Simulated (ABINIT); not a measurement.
System: HfC, space group Fm-3m (No. 225).

Input file:
```
# Datasets: one volume each
ndtset 7
scalecart1 3*0.9795861087
scalecart2 3*0.9864848297
scalecart3 3*0.9932883884
scalecart4 3*1.0000000000
scalecart5 3*1.0066227096
scalecart6 3*1.0131594038
scalecart7 3*1.0196128224

# Pseudopotentials
pp_dirpath "./"
pseudos "Hf.upf, C.upf"

# Structure
acell 3.2880465325 3.2880465325 3.2880465325 Angstrom
rprim
     0.0000000000     0.7071067812     0.7071067812
     0.7071067812     0.0000000000     0.7071067812
     0.7071067812     0.7071067812     0.0000000000
ntypat 2
znucl 72 6
natom 2
typat 1 2
xred
     0.5000000000     0.5000000000     0.5000000000
     0.0000000000     0.0000000000     0.0000000000

# Plane-wave basis
ecut 49.0

# k points
kptopt 1
ngkpt 6 6 6
nshiftk 1
shiftk 0.0 0.0 0.0

# Exchange and correlation
ixc -497498
usekden 1
nc_xccc_gspace 1
boxcutmin 3.0

# Bands and occupations
nband 12
occopt 3
tsmear 0.00183747

# SCF cycle
nstep 100
tolvrs 1.0e-9

# Output
iomode 3
prtwf 0
prtden 0
prteig 0
prtebands 0
enunit 2
prtvol 2
```

Command:
```bash
mpirun --bind-to none -np 4 abinit run.abi > log 2>&1
```

Method: plane-wave DFT, no spin polarisation; energies at scaled volumes of the given cell, shape and fractions fixed, counted from the fit's minimum, third-order Birch-Murnaghan fit (ABINIT 10.8.3). Level: r2SCAN.

- k mesh: 6×6×6
- occupations: Fermi–Dirac
- smearing width: 0.05 eV
- potentials: PseudoDojo NC SR PBE v0.4.1 standard
- wave cutoff: 1333 eV

Describe the result: the energy and pressure against volume. The volume takes the values 11.81, 12.07, 12.32, 12.57, 12.82, 13.07, 13.32 Å³/atom.

A third-order Birch–Murnaghan fit gives V0 = 12.44 Å³/atom, B0 = 247 GPa and B′ = 4.0. The energy is 26.36 meV/atom at volume 11.81 Å³/atom and 43.17 meV/atom at 13.32 Å³/atom; the lowest computed point is at volume 12.32 Å³/atom (0.94 meV/atom), in a single well. The pressure falls from 14.09 GPa at volume 11.81 Å³/atom to −14.81 GPa at 13.32 Å³/atom, and changes sign near 12.44 Å³/atom.

```tsv
volume (Å³/atom)	energy (meV/atom)	pressure (GPa)
11.81	26.36	14.09
12.07	9.09	7.98
12.32	0.94	2.46
12.57	1.02	-2.53
12.82	8.55	-7.04
13.07	22.81	-11.12
13.32	43.17	-14.81
```

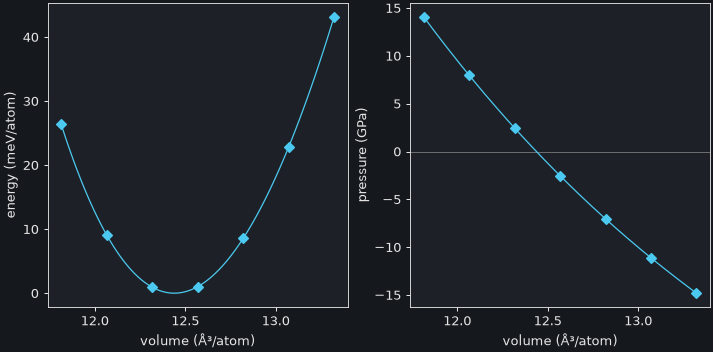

Keep in mind: meta gga on model core; meta gga on norm conserving file of another functional; pressures at fixed basis lie under the slope of the energies.

Run time: the r2SCAN equation of state behind this (2 atoms in its input) took 5.3 min of wall time on 4 MPI ranks of Arm Neoverse V1. The host was shared, so the time is rough.
